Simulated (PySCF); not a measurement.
# BCl₂ (charge +1): localise calculation

BCl₂, charge +1, SMILES Cl[B+]Cl, computed with wB97M-V/6-31G**, RKS, sfX2C, C-PCM solvent cyclohexane (PySCF 2.14.0).

The geometry comes from this level: GFN2-xTB.

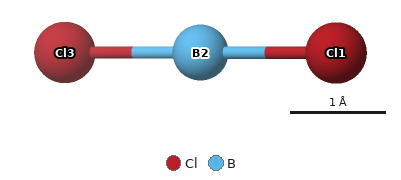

Figure 1. The structure (ball-and-stick view, seen at a tilt; atoms are numbered from 1 in the order of the input).

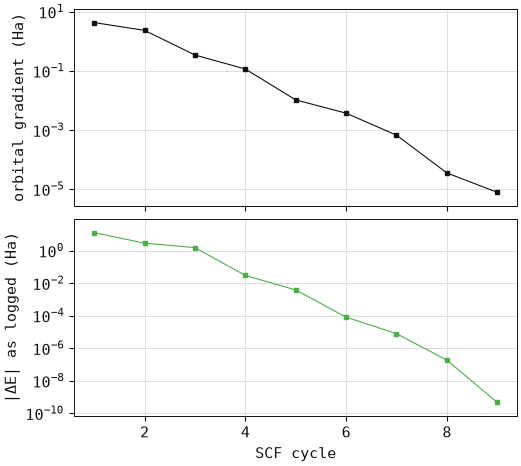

Figure 2. Convergence of the self-consistent field: orbital gradient and size of the energy change against the SCF cycle. The residual falls at every step.

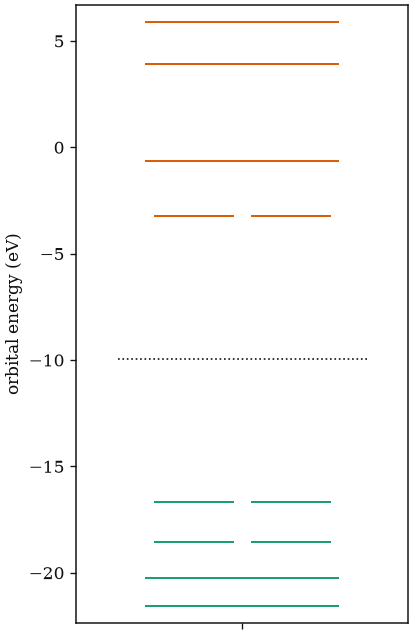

Figure 3. Orbital energies near the frontier; the dotted line parts filled from empty levels, and levels within 0.02 eV of each other stand side by side. Highest filled −16.67 eV, lowest empty −3.21 eV, 13.46 eV apart.

The input that produced these results follows, with the program's output.

Input (job.py)
```python
import numpy
from pyscf import gto, dft, lo, solvent

molecule = gto.Mole()
molecule.atom = [
    ('Cl', (-1.238380, 0.766480, -0.591300)),
    ('B', (0.000740, 0.001360, 0.000550)),
    ('Cl', (1.237640, -0.767840, 0.590740)),
]
molecule.max_memory = 1860
molecule.cart = True
molecule.verbose = 4
molecule.basis = '6-31g**'
molecule.charge = 1
molecule.build()

mf = dft.RKS(molecule, xc='wb97m-v')
mf = mf.x2c()
mf = mf.PCM()
mf.with_solvent.method = 'C-PCM'
mf.with_solvent.eps = 2.0165  # cyclohexane
mf.max_cycle = 98
mf.init_guess = '1e'
mf.nlcgrids.level = 1
mf.kernel()

etot = mf.e_tot
print('E = %.10f Eh' % etot)
occ = mf.mo_coeff[:, 11:molecule.nelec[0]]
loc = lo.Boys(molecule, occ).kernel()
r1 = numpy.einsum('xij,ip,jp->px', molecule.intor('int1e_r'), loc, loc)
spread = numpy.einsum('ij,ip,jp->p', molecule.intor('int1e_r2'), loc, loc) - (r1 ** 2).sum(1)
centres = r1 * 0.529177
print('orbital  centre (A)  spread (bohr^2)')
for i, (c, s) in enumerate(zip(centres, spread), 1):
    print('%3d %9.4f %9.4f %9.4f %9.4f' % (i, *c, s))
```

Run as:
```bash
OMP_NUM_THREADS=1 python job.py
```

Log
```
PySCF version 2.14.0

[INPUT] num. atoms = 3
[INPUT] num. electrons = 38
[INPUT] charge = 1
[INPUT] spin (= nelec alpha-beta = 2S) = 0
[INPUT] symmetry False subgroup None
[INPUT] Mole.unit = angstrom
[INPUT] Cartesian GTO integrals (6d 10f)
[INPUT] Symbol           X                Y                Z      unit          X                Y                Z       unit  Magmom
[INPUT]  1 Cl    -1.238380000000   0.766480000000  -0.591300000000 AA   -2.340199038139   1.448437279957  -1.117395057455 Bohr   0.0
[INPUT]  2 B      0.000740000000   0.001360000000   0.000550000000 AA    0.001398397332   0.002570027529   0.001039349369 Bohr   0.0
[INPUT]  3 Cl     1.237640000000  -0.767840000000   0.590740000000 AA    2.338800640807  -1.451007307486   1.116336810826 Bohr   0.0

nuclear repulsion = 105.883521913253
number of shells = 22
number of NR pGTOs = 132
number of NR cGTOs = 53
basis = 6-31g**
ecp = {}

******** <class 'pyscf.solvent._attach_solvent.PCMsfX2C1eRKS'> ********
method = PCMsfX2C1eRKS
initial guess = 1e
damping factor = 0
level_shift factor = 0
DIIS = <class 'pyscf.scf.diis.CDIIS'>
diis_start_cycle = 1
diis_space = 8
diis_damp = 0
SCF conv_tol = 1e-09
SCF conv_tol_grad = None
SCF max_cycles = 98
direct_scf = True
direct_scf_tol = 1e-13
XC library pyscf.dft.libxc version 7.0.0
    S. Lehtola, C. Steigemann, M. J.T. Oliveira, and M. A.L. Marques.,  SoftwareX 7, 1–5 (2018)
XC functionals = wb97m-v
radial grids:
    Treutler-Ahlrichs [JCP 102, 346 (1995); DOI:10.1063/1.469408] (M4) radial grids

becke partition: Becke, JCP 88, 2547 (1988); DOI:10.1063/1.454033
pruning grids: <function nwchem_prune>
grids dens level: 3
symmetrized grids: False
atomic radii adjust function: <function treutler_atomic_radii_adjust>
** Following is NLC and NLC Grids **
NLC functional = wb97m-v
radial grids:
    Treutler-Ahlrichs [JCP 102, 346 (1995); DOI:10.1063/1.469408] (M4) radial grids

becke partition: Becke, JCP 88, 2547 (1988); DOI:10.1063/1.454033
pruning grids: <function nwchem_prune>
grids dens level: 1
symmetrized grids: False
atomic radii adjust function: <function treutler_atomic_radii_adjust>
small_rho_cutoff = 0

******** <class 'pyscf.x2c.sfx2c1e.SpinFreeX2CHelper'> ********
approx = 1e
xuncontract = 1
******** <class 'pyscf.solvent.pcm.PCM'> (In testing) ********

WARN: PCM is an experimental feature. It is still in testing.
Features and APIs may be changed in the future.

lebedev_order = 29 (302 grids per sphere)
eps = 2.0165
frozen = False
Set gradient conv threshold to 3.16228e-05
Initial guess from hcore.
  HOMO = -16.4223120251331  LUMO = -14.8331788409697  gap/eV = 43.24252
tot grids = 51808
tot grids = 17816
PCM E_diel = -0.0507198768566254
Solvent Energy = -0.0507198768566254
init E= -930.541233304691
  HOMO = 0.0189459855205064  LUMO = 0.100138886649304  gap/eV = 2.20937
PCM E_diel = -0.0641640068295248
Solvent Energy = -0.0641640068295248
cycle= 1 E= -943.060858699181  delta_E= -12.5  |g|= 4.27  |ddm|= 70.6
  HOMO = -1.02090313140167  LUMO = -0.211541520631832  gap/eV = 22.02385
PCM E_diel = -0.0774348297903014
Solvent Energy = -0.0774348297903014
cycle= 2 E= -945.895686773815  delta_E= -2.83  |g|= 2.33  |ddm|=  7.6
  HOMO = -0.608428802487584  LUMO = -0.205360985645113  gap/eV = 10.96803
PCM E_diel = -0.0483678066563177
Solvent Energy = -0.0483678066563177
cycle= 3 E= -947.405293898344  delta_E= -1.51  |g|= 0.342  |ddm|= 4.19
  HOMO = -0.594017667752366  LUMO = -0.0996205799905339  gap/eV = 13.45323
PCM E_diel = -0.0500589805533116
Solvent Energy = -0.0500589805533116
cycle= 4 E= -947.434690260332  delta_E= -0.0294  |g|= 0.115  |ddm|= 0.403
  HOMO = -0.613792071162667  LUMO = -0.120581317530102  gap/eV = 13.42095
PCM E_diel = -0.0492804934481021
Solvent Energy = -0.0492804934481021
cycle= 5 E= -947.438456268692  delta_E= -0.00377  |g|= 0.0104  |ddm|= 0.148
  HOMO = -0.612638215703561  LUMO = -0.11749857684067  gap/eV = 13.47344
PCM E_diel = -0.0493174761294597
Solvent Energy = -0.0493174761294597
cycle= 6 E= -947.438536242146  delta_E= -8e-05  |g|= 0.0037  |ddm|= 0.0363
  HOMO = -0.612560440300591  LUMO = -0.117893613569735  gap/eV = 13.46057
PCM E_diel = -0.0493111480862151
Solvent Energy = -0.0493111480862151
cycle= 7 E= -947.438543974846  delta_E= -7.73e-06  |g|= 0.000668  |ddm|= 0.0112
  HOMO = -0.612548395362388  LUMO = -0.117955458122706  gap/eV = 13.45856
PCM E_diel = -0.0493098276739194
Solvent Energy = -0.0493098276739194
cycle= 8 E= -947.438544157259  delta_E= -1.82e-07  |g|= 3.53e-05  |ddm|= 0.0016
  HOMO = -0.612554037721295  LUMO = -0.117954814420427  gap/eV = 13.45873
PCM E_diel = -0.049310025773324
Solvent Energy = -0.049310025773324
cycle= 9 E= -947.438544157716  delta_E= -4.57e-10  |g|= 7.81e-06  |ddm|= 6.97e-05
  HOMO = -0.612553346285294  LUMO = -0.117954283612078  gap/eV = 13.45873
PCM E_diel = -0.0493100370089949
Solvent Energy = -0.0493100370089949
Extra cycle  E= -947.438544157727  delta_E= -1.07e-11  |g|= 4.97e-06  |ddm|= 1.85e-05
converged SCF energy = -947.438544157727
E = -947.4385441577 Eh

******** <class 'pyscf.lo.boys.Boys'> ********
conv_tol = 1e-06
conv_tol_grad = None
max_cycle = 100
max_stepsize = 0.05
max_iters = 20
kf_interval = 5
kf_trust_region = 5
ah_start_tol = 1000000000.0
ah_start_cycle = 1
ah_level_shift = 0
ah_conv_tol = 1e-12
ah_lindep = 1e-14
ah_max_cycle = 40
ah_trust_region = 3
init_guess = atomic
algorithm = ciah
Set conv_tol_grad to 0.000316228
Init f(x)= 31.128631520235  |g|= 4.23228
macro= 1  f(x)= 26.655799527926  delta_f= -4.47283  |g|= 2.11527  3 KF 13 Hx
macro= 2  f(x)= 26.390179804098  delta_f= -0.26562  |g|= 0.949175  4 KF 20 Hx
macro= 3  f(x)= 26.348245493107  delta_f= -0.0419343  |g|= 0.350702  3 KF 12 Hx
macro= 4  f(x)= 26.260950695284  delta_f= -0.0872948  |g|= 1.06596  2 KF 4 Hx
macro= 5  f(x)= 26.252554456493  delta_f= -0.00839624  |g|= 0.00332598  4 KF 13 Hx
macro= 6  f(x)= 26.252554152468  delta_f= -3.04025e-07  |g|= 0.000217359  2 KF 10 Hx
macro X = 6  f(x)= 26.252554152468  |g|= 0.000217359  12 intor 18 KF 72 Hx
orbital  centre (A)  spread (bohr^2)
  1    0.6920   -0.4255    0.3307    2.5488
  2   -0.6897    0.4306   -0.3289    2.5494
  3    1.3794   -0.4183    0.6714    3.5212
  4   -1.2826    0.9076   -0.2347    3.5233
  5    0.9798   -0.9287    0.8299    3.5276
  6   -1.3725    0.4125   -0.6718    3.5300
  7   -0.9835    0.9295   -0.8312    3.5240
  8    1.2752   -0.9105    0.2332    3.5282
```

Results in brief

- outcome: converged
- total energy: −947.438544 hartree
- solvation energy: −0.049310 hartree
- basis functions: 53
- HOMO: −16.67 eV
- LUMO: −3.21 eV
- hardware: 1 thread of Intel Xeon @ 2.80GHz (Skylake/Cascade Lake), 24 GiB of memory available, shared host
- wall time: 23 s
- peak memory: 0.28 GiB

Notes

Settings chosen away from the usual ones: tied set to false; guess set to 1e (from minao); max_iter set to 98.
